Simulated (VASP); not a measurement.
# Density of states of LaC₂

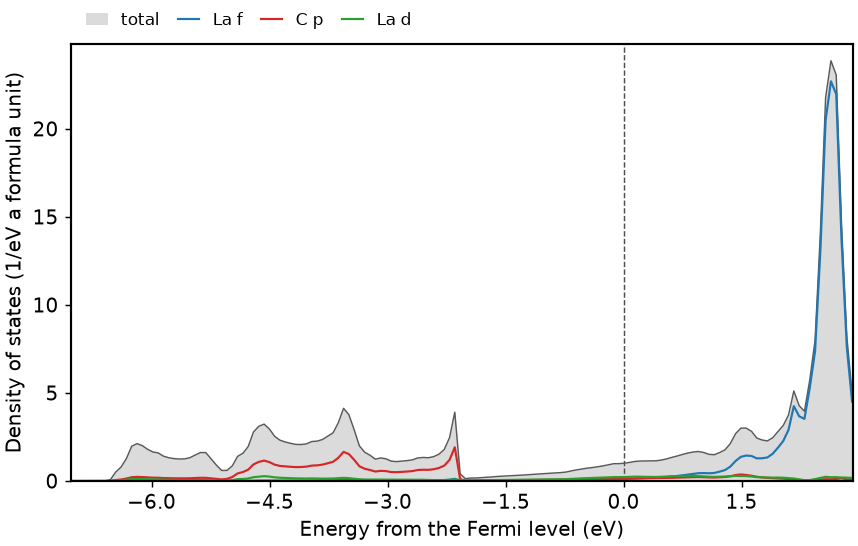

LaC₂ (space group I4/mmm, No. 139), a = 3.860 Å and c = 6.494 Å. Computed with LDA in VASP (12 × 12 × 12 k-points). The cell was relaxed with LDA. Zero is the Fermi level.

The density of states at the Fermi level is 1.0 per eV and formula unit. That is more than the 0.49 that the 2 eV below average. Free of electron–phonon enhancement, the electronic heat capacity that goes with it has γ = 2.4 mJ/(mol K²). The filled states reach without a break from zero down to about −6.5 eV and hold 9 electrons a formula unit. The run's other 10 electrons a formula unit lie deeper. The curves by orbital count only what lies inside spheres round the atoms. LDA puts the empty La 4f states 2 to 3 eV too low.

Cost of the run (VASP, SCF and DOS, LDA, LaC2, 3 atoms, k-mesh 12×12×12, cutoff 520 eV): 40 s of wall time on 2 MPI ranks of Intel Xeon Platinum 8488C (Sapphire Rapids), shared host.
